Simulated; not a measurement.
# AlO+ (triplet): one geometry, many settings at distance Al1–O2 = 1.733 Å

Aim: run AlO+ (triplet) at one geometry under a spread of methods and options, and see what each costs and gives.

The runs use an electronic-structure code, Gaussian basis; the settings change from run to run.

38 further runs of the same task are left out: 18 for a known fault of the program, 17 that didn't finish, 3 set aside as unsound or not needed.

### 1 The geometry

The geometry derives from a PBE0/def2-TZVP stationary point (not a proven minimum). One bond is set to the value named and the two fragments are kept rigid.

2 atoms, charge 1, spin multiplicity 3.

Atoms are counted from 1 here; the program's logs count them from 0.

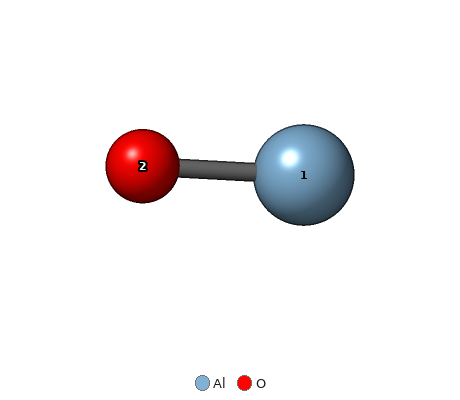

The geometry (aluminium light blue, oxygen red); atoms are numbered from 1 in the order of the file.

### 2 HF/6-31G

Input file in.yaml:

```yaml
crystal:
  periodic: [false, false, false]
  atoms:
    - {symbol: Al, position_ang: [0.000000, 0.000000, 0.000000]}
    - {symbol: O, position_ang: [0.000000, 0.000000, 1.732900]}
basis:
  gaussian: {orbitals: 6-31G, fitting: {mean_field: def2-universal-jkfit}}
total_charge: 1
magnetization: {spin_polarized: false, initial_magnetization: 2}
hamiltonian: {xc: hf}
output: {forces: true, orbitals: {seedname: orbitals}}
```

The run is started by

```
> dft run in.yaml --threads 1 --pin off --events-out ev --progress --plain --max-ram 2393MiB
```

Output:

```text
Functional definition: HF
  name "HF"
  cite "Fock, Z. Phys. 61, 126 (1930) doi:10.1007/BF01340294"
  parent pbe
  exchange = exact_x
  correlation = 0
205 factors; integrals over basis functions are off by at most 2.9e-3 eV
mean field evaluation 1: about -8603.5585 eV, gradient 4.6e1 eV
mean field evaluation 2: about -8589.6925 eV, gradient 7.0e1 eV
mean field evaluation 4: about -8609.4313 eV, gradient 4.4e0 eV
mean field evaluation 8: about -8609.5271 eV, gradient 1.8e-5 eV
mean field evaluation 16: about -8609.3702 eV, gradient 1.1e0 eV
mean field evaluation 32: about -8607.8941 eV, gradient 1.2e0 eV
mean field -8609.52710204 eV, -316.3942852528 hartree, gradient 1.8e-5 eV, S^2 2.000000; 0 other end points of the search recorded, 0 dependent functions left out
the calculation of the forces begins
reference -8609.52710204 eV, -316.3942852528 hartree; 11, 9 occupied and 11, 13 virtual orbitals, 205 factors
Total energy: -8609.52710204 eV, -316.3942852528 hartree
Atom 0 at     0.000000     0.000000     0.000000 Å, force     0.000000    -0.000000    -1.674345 eV/Å
Atom 1 at     0.000000     0.000000     1.732900 Å, force    -0.000000     0.000000     1.674345 eV/Å
Dipole moment:     0.000000    -0.000000    -1.224716 e Å
```

Wall time 0.12 s (1 thread of Arm Neoverse V1, shared host).

### 3 CCSD on UHF/STO-3G

Input file in.yaml:

```yaml
crystal:
  periodic: [false, false, false]
  atoms:
    - {symbol: Al, position_ang: [0.000000, 0.000000, 0.000000]}
    - {symbol: O, position_ang: [0.000000, 0.000000, 1.732900]}
basis:
  gaussian: {orbitals: STO-3G}
total_charge: 1
magnetization: {spin_polarized: true, initial_magnetization: 2}
correlation: {method: ccsd, electrons: outside_noble_gas}
scf: {lower_state_search: off}
```

The command is unchanged.

Output:

```text
Functional definition: HF
  name "HF"
  cite "Fock, Z. Phys. 61, 126 (1930) doi:10.1007/BF01340294"
  parent pbe
  exchange = exact_x
  correlation = 0
these checks for a lower state are left out or cut short: stability, starts, cluster_reference, orbital_swaps, neighbouring_geometries, increment
161 factors; integrals over basis functions are off by at most 2.2e-5 eV
mean field evaluation 1: about -8503.6650 eV, gradient 1.8e1 eV
mean field evaluation 2: about -8503.6823 eV, gradient 1.8e1 eV
mean field evaluation 4: about -8507.8851 eV, gradient 2.4e0 eV
mean field evaluation 8: about -8508.0865 eV, gradient 3.9e-2 eV
mean field -8508.08583490 eV, -312.6663874449 hartree, gradient 1.8e-6 eV, S^2 2.056116; 0 other end points of the search recorded, 0 dependent functions left out
6 core orbitals not correlated: weight in the atoms' cores, before any rotation towards them, 1.000 or more for the frozen orbitals, at most 0.000 for the correlated occupied ones
reference -8508.08583490 eV, -312.6663874449 hartree; 5, 3 occupied and 3, 5 virtual orbitals, 161 factors
second order -0.77762368 eV of doubles, -0.00000000 eV of singles
cycle   1  -1.01587563 eV  change   -2.4e-1 eV  update   7.4e-2
cycle   2  -1.25806818 eV  change   -2.4e-1 eV  update   3.8e-2
cycle   3  -1.34003726 eV  change   -8.2e-2 eV  update   1.8e-2
cycle   4  -1.33968739 eV  change    3.5e-4 eV  update   6.8e-3
cycle   5  -1.35205860 eV  change   -1.2e-2 eV  update   3.2e-3
cycle   6  -1.34920400 eV  change    2.9e-3 eV  update   1.3e-3
cycle   7  -1.34802958 eV  change    1.2e-3 eV  update   5.4e-4
cycle   8  -1.34938263 eV  change   -1.4e-3 eV  update   2.1e-4
cycle   9  -1.34907531 eV  change    3.1e-4 eV  update   9.0e-5
cycle  10  -1.34903490 eV  change    4.0e-5 eV  update   3.2e-5
cycle  11  -1.34903847 eV  change   -3.6e-6 eV  update   1.1e-5
cycle  12  -1.34904185 eV  change   -3.4e-6 eV  update   5.6e-6
Total energy: -8509.43487675 eV, -312.7159638186 hartree
Checks for a lower state left out: stability, starts, cluster_reference, orbital_swaps, neighbouring_geometries, increment
```

Wall time 0.18 s (1 thread of Arm Neoverse V1, shared host).

From the report: ⟨S²⟩ of the determinant 2.056 (pure triplet: 2.00); correlation -1.3490 eV; T1 0.029; largest double amplitude 0.10.

### 4 HF/6-31G

Input file in.yaml:

```yaml
crystal:
  periodic: [false, false, false]
  atoms:
    - {symbol: Al, position_ang: [0.000000, 0.000000, 0.000000]}
    - {symbol: O, position_ang: [0.000000, 0.000000, 1.732900]}
basis:
  gaussian: {orbitals: 6-31G, fitting: {mean_field: def2-universal-jkfit}}
total_charge: 1
magnetization: {spin_polarized: false, initial_magnetization: 2}
hamiltonian: {xc: hf}
output: {orbitals: {seedname: orbitals}}
```

Same command.

Output:

```text
Functional definition: HF
  name "HF"
  cite "Fock, Z. Phys. 61, 126 (1930) doi:10.1007/BF01340294"
  parent pbe
  exchange = exact_x
  correlation = 0
205 factors; integrals over basis functions are off by at most 2.9e-3 eV
mean field evaluation 1: about -8603.5585 eV, gradient 4.6e1 eV
mean field evaluation 2: about -8589.6925 eV, gradient 7.0e1 eV
mean field evaluation 4: about -8609.4313 eV, gradient 4.4e0 eV
mean field evaluation 8: about -8609.5271 eV, gradient 1.8e-5 eV
mean field evaluation 16: about -8609.3702 eV, gradient 1.1e0 eV
mean field evaluation 32: about -8607.8941 eV, gradient 1.2e0 eV
mean field -8609.52710204 eV, -316.3942852528 hartree, gradient 1.8e-5 eV, S^2 2.000000; 0 other end points of the search recorded, 0 dependent functions left out
reference -8609.52710204 eV, -316.3942852528 hartree; 11, 9 occupied and 11, 13 virtual orbitals, 205 factors
Total energy: -8609.52710204 eV, -316.3942852528 hartree
```

Run time: 0.12 s. Hardware: 1 thread of Arm Neoverse V1, shared host.

### 5 BCCD(T) on UHF/cc-pVDZ

Input file in.yaml:

```yaml
crystal:
  periodic: [false, false, false]
  atoms:
    - {symbol: Al, position_ang: [0.000000, 0.000000, 0.000000]}
    - {symbol: O, position_ang: [0.000000, 0.000000, 1.732900]}
basis:
  gaussian: {orbitals: cc-pVDZ}
total_charge: 1
magnetization: {spin_polarized: true, initial_magnetization: 2}
correlation: {method: bccd_t, electrons: outside_noble_gas}
accuracy: high
output: {forces: true}
```

The command is unchanged.

Output:

```text
Functional definition: HF
  name "HF"
  cite "Fock, Z. Phys. 61, 126 (1930) doi:10.1007/BF01340294"
  parent pbe
  exchange = exact_x
  correlation = 0
590 factors; integrals over basis functions are off by at most 2.6e-9 eV
mean field evaluation 1: about -8604.9219 eV, gradient 3.6e1 eV
mean field evaluation 2: about -8604.9878 eV, gradient 3.6e1 eV
mean field evaluation 4: about -8610.9790 eV, gradient 2.4e0 eV
mean field evaluation 8: about -8611.1149 eV, gradient 1.8e-1 eV
mean field evaluation 16: about -8611.1158 eV, gradient 2.4e-8 eV
mean field evaluation 32: about -8611.1149 eV, gradient 1.4e-1 eV
mean field evaluation 64: about -8609.1908 eV, gradient 1.9e-6 eV
mean field evaluation 96: about -8606.5561 eV, gradient 2.1e1 eV
mean field evaluation 128: about -8609.1844 eV, gradient 6.5e-1 eV
mean field evaluation 160: about -8600.8650 eV, gradient 2.3e1 eV
mean field evaluation 192: about -8609.1899 eV, gradient 1.3e-1 eV
mean field evaluation 224: about -8597.3902 eV, gradient 2.0e1 eV
mean field evaluation 256: about -8606.4541 eV, gradient 1.0e1 eV
mean field evaluation 288: about -8609.1906 eV, gradient 5.9e-2 eV
mean field evaluation 320: about -8611.1158 eV, gradient 2.4e-3 eV
mean field evaluation 352: about -8608.2967 eV, gradient 6.2e0 eV
mean field evaluation 384: about -8604.9968 eV, gradient 1.2e0 eV
mean field evaluation 416: about -8604.4481 eV, gradient 5.8e-1 eV
mean field evaluation 448: about -8603.4629 eV, gradient 1.1e0 eV
mean field evaluation 480: about -8601.8521 eV, gradient 6.5e0 eV
mean field evaluation 512: about -8603.9424 eV, gradient 1.2e1 eV
mean field evaluation 544: about -8606.5460 eV, gradient 2.3e1 eV
mean field evaluation 576: about -8611.1030 eV, gradient 5.0e-1 eV
mean field evaluation 608: about -8602.5513 eV, gradient 2.3e-1 eV
mean field evaluation 640: about -8611.0038 eV, gradient 1.7e0 eV
mean field evaluation 672: about -8609.3962 eV, gradient 4.4e-4 eV
mean field -8611.11579110 eV, -316.4526684990 hartree, gradient 3.6e-8 eV, S^2 2.019396; 10 other end points of the search recorded, 0 dependent functions left out
determinant -8611.11579110 eV, -316.4526684990 hartree, with singles and doubles -8615.97656105 eV, -316.6312984999 hartree
determinant -8609.39619912 eV, -316.3894746592 hartree, with singles and doubles -8614.24038621 eV, -316.5674952512 hartree
determinant -8609.19075965 eV, -316.3819248981 hartree, with singles and doubles -8613.64280898 eV, -316.5455346932 hartree
6 core orbitals not correlated: weight in the atoms' cores, before any rotation towards them, 1.000 or more for the frozen orbitals, at most 0.000 for the correlated occupied ones
reference -8611.11579110 eV, -316.4526684990 hartree; 5, 3 occupied and 21, 23 virtual orbitals, 590 factors
second order -4.45306658 eV of doubles, -0.00000000 eV of singles
cycle   1  -4.83406485 eV  change    2.7e-2 eV  update   1.6e-2
cycle   2  -4.83545843 eV  change   -1.4e-3 eV  update   4.4e-3
cycle   3  -4.83769046 eV  change   -2.2e-3 eV  update   2.0e-3
cycle   4  -4.83630021 eV  change    1.4e-3 eV  update   6.0e-4
cycle   5  -4.83643935 eV  change   -1.4e-4 eV  update   3.2e-4
cycle   6  -4.83659150 eV  change   -1.5e-4 eV  update   1.7e-4
cycle   7  -4.83664523 eV  change   -5.4e-5 eV  update   9.3e-5
cycle   8  -4.83664323 eV  change    2.0e-6 eV  update   3.2e-5
cycle   9  -4.83663949 eV  change    3.7e-6 eV  update   1.3e-5
cycle  10  -4.83663715 eV  change    2.3e-6 eV  update   6.4e-6
cycle  11  -4.83663773 eV  change   -5.8e-7 eV  update   3.3e-6
cycle  12  -4.83663798 eV  change   -2.5e-7 eV  update   1.5e-6
cycle  13  -4.83663804 eV  change   -5.6e-8 eV  update   6.3e-7
cycle  14  -4.83663798 eV  change    6.1e-8 eV  update   2.7e-7
cycle  15  -4.83663788 eV  change    9.7e-8 eV  update   9.9e-8
cycle  16  -4.83663799 eV  change   -1.0e-7 eV  update   5.2e-8
cycle  17  -4.83663797 eV  change    1.0e-8 eV  update   2.9e-8
cycle  18  -4.83663753 eV  change    4.5e-7 eV  update   5.9e-8
cycle  19  -4.83663755 eV  change   -1.6e-8 eV  update   2.3e-8
cycle  20  -4.83663754 eV  change    9.1e-9 eV  update   1.0e-8
cycle  21  -4.83663753 eV  change    4.5e-9 eV  update   5.5e-9
cycle  22  -4.83663753 eV  change   -1.1e-9 eV  update   2.3e-9
cycle  23  -4.83663753 eV  change  -6.5e-10 eV  update  9.1e-10
perturbative correction -0.15501610 eV, -0.0056967366 hartree
the calculation of the forces begins
Total energy: -8616.10744473 eV, -316.6361083865 hartree
Atom 0 at     0.000000     0.000000     0.000000 Å, force     0.000000     0.000000    -1.619939 eV/Å
Atom 1 at     0.000000     0.000000     1.732900 Å, force    -0.000000    -0.000000     1.619939 eV/Å
Dipole moment:     0.000000     0.000000    -0.951389 e Å
```

Run time: 4 s. Hardware: 1 thread of Arm Neoverse V1, shared host.

From the report: ⟨S²⟩ of the determinant 2.019 (pure triplet: 2.00); correlation -4.9917 eV; largest double amplitude 0.05.

### 6 CASCI(2,5)/6-31G

Input file in.yaml:

```yaml
crystal:
  periodic: [false, false, false]
  atoms:
    - {symbol: Al, position_ang: [0.000000, 0.000000, 0.000000]}
    - {symbol: O, position_ang: [0.000000, 0.000000, 1.732900]}
basis:
  gaussian: {orbitals: 6-31G, point_charges: [{charge: -1.00, position_ang: [4.142, 0.287, 0.285]}]}
total_charge: 1
magnetization: {spin_polarized: false, initial_magnetization: 2}
correlation: {active_space: {window: {electrons: 2, orbitals: 5}, fixed_orbitals: true, states: [{multiplicity: 3, weights: [0.5, 1, 1, 0.5]}]}}
output: {forces: true}
```

Launched as before.

Output:

```text
Functional definition: HF
  name "HF"
  cite "Fock, Z. Phys. 61, 126 (1930) doi:10.1007/BF01340294"
  parent pbe
  exchange = exact_x
  correlation = 0
389 factors; integrals over basis functions are off by at most 1.2e-7 eV
mean field evaluation 1: about -8607.2626 eV, gradient 4.7e1 eV
mean field evaluation 2: about -8607.3626 eV, gradient 4.6e1 eV
mean field evaluation 4: about -8612.6177 eV, gradient 9.6e0 eV
mean field evaluation 8: about -8613.2028 eV, gradient 1.6e0 eV
mean field evaluation 16: about -8613.2183 eV, gradient 1.3e-6 eV
mean field evaluation 32: about -8613.2180 eV, gradient 8.5e-2 eV
mean field evaluation 64: about -8613.2181 eV, gradient 3.8e-2 eV
mean field evaluation 96: about -8613.1480 eV, gradient 5.2e-2 eV
mean field evaluation 128: about -8613.2183 eV, gradient 7.2e-5 eV
mean field -8613.21827338 eV, -316.5299332977 hartree, gradient 1.9e-6 eV, S^2 2.000000; 9 other end points of the search recorded, 0 dependent functions left out
reference -8613.21827338 eV, -316.5299332977 hartree; 11, 9 occupied and 11, 13 virtual orbitals, 389 factors
state -8613.22288377 eV, -316.5301027263 hartree
state -8607.24775536 eV, -316.3105208076 hartree
state -8607.20445633 eV, -316.3089295976 hartree
state -8603.39486504 eV, -316.1689296997 hartree
the calculation of the forces begins
Total energy: -8607.58702870 eV, -316.3229888727 hartree
Atom 0 at     0.000000     0.000000     0.000000 Å, force     1.211423     0.083940    -3.007226 eV/Å
Atom 1 at     0.000000     0.000000     1.732900 Å, force    -0.300698    -0.020835     3.195695 eV/Å
Dipole moment:     0.058717     0.004068    -1.468263 e Å
```

It took 0.51 s on 1 thread of Arm Neoverse V1, shared host.

From the report: 25 determinants; active occupations (of the averaged states) 1.00, 0.34, 0.33, 0.17, 0.16.

### 7 NEVPT2(4,4)/6-31G

Input file in.yaml:

```yaml
crystal:
  periodic: [false, false, false]
  atoms:
    - {symbol: Al, position_ang: [0.000000, 0.000000, 0.000000]}
    - {symbol: O, position_ang: [0.000000, 0.000000, 1.732900]}
basis:
  gaussian: {orbitals: 6-31G}
total_charge: 1
magnetization: {spin_polarized: false, initial_magnetization: 2}
correlation: {method: sc_nevpt2, electrons: all, active_space: {window: {electrons: 4, orbitals: 4}}}
```

The command is unchanged.

Output:

```text
Functional definition: HF
  name "HF"
  cite "Fock, Z. Phys. 61, 126 (1930) doi:10.1007/BF01340294"
  parent pbe
  exchange = exact_x
  correlation = 0
213 factors; integrals over basis functions are off by at most 1.5e-4 eV
mean field evaluation 1: about -8603.5569 eV, gradient 4.7e1 eV
mean field evaluation 2: about -8603.6532 eV, gradient 4.6e1 eV
mean field evaluation 4: about -8608.9020 eV, gradient 9.8e0 eV
mean field evaluation 8: about -8609.5102 eV, gradient 1.7e0 eV
mean field evaluation 16: about -8609.5276 eV, gradient 2.3e-6 eV
mean field evaluation 32: about -8609.5275 eV, gradient 2.2e-1 eV
mean field evaluation 64: about -8609.5261 eV, gradient 3.5e-1 eV
mean field evaluation 96: about -8609.5268 eV, gradient 2.3e-1 eV
mean field -8609.52763069 eV, -316.3943046803 hartree, gradient 2.5e-6 eV, S^2 2.000000; 8 other end points of the search recorded, 0 dependent functions left out
reference -8609.52763069 eV, -316.3943046803 hartree; 11, 9 occupied and 11, 13 virtual orbitals, 213 factors
state -8610.12514458 eV, -316.4162629109 hartree
state -8610.12514458 eV, -316.4162629109 hartree; corrected -8612.61925004 eV, -316.5079195960 hartree
Total energy: -8612.61925004 eV, -316.5079195960 hartree
```

Wall time 0.73 s (1 thread of Arm Neoverse V1, shared host).

From the report: 18 determinants; active occupations 1.97, 1.00, 1.00, 0.03.

### 8 CCSD(T) on ROHF/6-31G*

Input file in.yaml:

```yaml
crystal:
  periodic: [false, false, false]
  atoms:
    - {symbol: Al, position_ang: [0.000000, 0.000000, 0.000000]}
    - {symbol: O, position_ang: [0.000000, 0.000000, 1.732900]}
basis:
  gaussian: {orbitals: "6-31G*"}
total_charge: 1
magnetization: {spin_polarized: false, initial_magnetization: 2}
correlation: {method: ccsd_t, electrons: outside_noble_gas}
output: {forces: true}
```

The command is unchanged.

Output:

```text
Functional definition: HF
  name "HF"
  cite "Fock, Z. Phys. 61, 126 (1930) doi:10.1007/BF01340294"
  parent pbe
  exchange = exact_x
  correlation = 0
290 factors; integrals over basis functions are off by at most 8.1e-4 eV
mean field evaluation 1: about -8604.6704 eV, gradient 4.8e1 eV
mean field evaluation 2: about -8604.6857 eV, gradient 4.7e1 eV
mean field evaluation 4: about -8610.0118 eV, gradient 1.0e1 eV
mean field evaluation 8: about -8610.5549 eV, gradient 1.4e0 eV
mean field evaluation 16: about -8593.5730 eV, gradient 6.5e1 eV
mean field evaluation 32: about -8608.6069 eV, gradient 1.7e-6 eV
mean field evaluation 64: about -8605.8177 eV, gradient 1.9e1 eV
mean field evaluation 96: about -8610.5724 eV, gradient 2.6e-1 eV
mean field evaluation 128: about -8605.7351 eV, gradient 3.4e-3 eV
mean field evaluation 160: about -8605.7433 eV, gradient 1.4e0 eV
mean field evaluation 192: about -8610.5730 eV, gradient 2.4e-2 eV
mean field evaluation 224: about -8602.8573 eV, gradient 1.3e-1 eV
mean field evaluation 256: about -8606.3047 eV, gradient 3.8e1 eV
mean field evaluation 288: about -8608.8633 eV, gradient 3.7e-3 eV
mean field evaluation 320: about -8605.3387 eV, gradient 8.4e-4 eV
mean field evaluation 352: about -8599.7495 eV, gradient 2.3e0 eV
mean field -8610.57298832 eV, -316.4327208646 hartree, gradient 2.8e-6 eV, S^2 2.000000; 7 other end points of the search recorded, 0 dependent functions left out
mean field evaluation 384: about -8610.7261 eV, gradient 1.5e-3 eV
mean field evaluation 416: about -8608.9596 eV, gradient 1.3e-1 eV
mean field evaluation 448: about -8607.0036 eV, gradient 7.5e0 eV
determinant -8610.57298832 eV, -316.4327208646 hartree, with singles and doubles -8615.42233574 eV, -316.6109310954 hartree
determinant -8608.86330048 eV, -316.3698909954 hartree, with singles and doubles -8613.65325372 eV, -316.5459185305 hartree
determinant -8608.60689296 eV, -316.3604681931 hartree, with singles and doubles -8613.06967661 eV, -316.5244724671 hartree
6 core orbitals not correlated: weight in the atoms' cores, before any rotation towards them, 1.000 or more for the frozen orbitals, at most 0.000 for the correlated occupied ones
reference -8610.57298832 eV, -316.4327208646 hartree; 5, 3 occupied and 23, 25 virtual orbitals, 290 factors
second order -4.37635940 eV of doubles, -0.08314005 eV of singles
cycle   1  -4.85040644 eV  change   -8.0e-2 eV  update   2.1e-2
cycle   2  -4.86450496 eV  change   -1.4e-2 eV  update   6.7e-3
cycle   3  -4.86613653 eV  change   -1.6e-3 eV  update   4.5e-3
cycle   4  -4.86942741 eV  change   -3.3e-3 eV  update   1.8e-3
cycle   5  -4.87039621 eV  change   -9.7e-4 eV  update   9.7e-4
cycle   6  -4.87122664 eV  change   -8.3e-4 eV  update   4.1e-4
cycle   7  -4.87143096 eV  change   -2.0e-4 eV  update   1.8e-4
cycle   8  -4.87143357 eV  change   -2.6e-6 eV  update   6.9e-5
cycle   9  -4.87142911 eV  change    4.5e-6 eV  update   3.0e-5
cycle  10  -4.87142226 eV  change    6.9e-6 eV  update   1.2e-5
cycle  11  -4.87142194 eV  change    3.2e-7 eV  update   5.5e-6
cycle  12  -4.87142196 eV  change   -1.7e-8 eV  update   2.1e-6
cycle  13  -4.87142221 eV  change   -2.5e-7 eV  update   8.1e-7
perturbative correction -0.12682930 eV, -0.0046608910 hartree
the calculation of the forces begins
Total energy: -8615.57123983 eV, -316.6164032197 hartree
Atom 0 at     0.000000     0.000000     0.000000 Å, force    -0.000000    -0.000000    -0.783127 eV/Å
Atom 1 at     0.000000     0.000000     1.732900 Å, force     0.000000    -0.000000     0.783127 eV/Å
Dipole moment:     0.000000    -0.000000    -0.950249 e Å
```

Run time: 2 s. Hardware: 1 thread of Arm Neoverse V1, shared host.

From the report: correlation -4.9983 eV; T1 0.039; largest double amplitude 0.04.

[end of part 1 of 2]
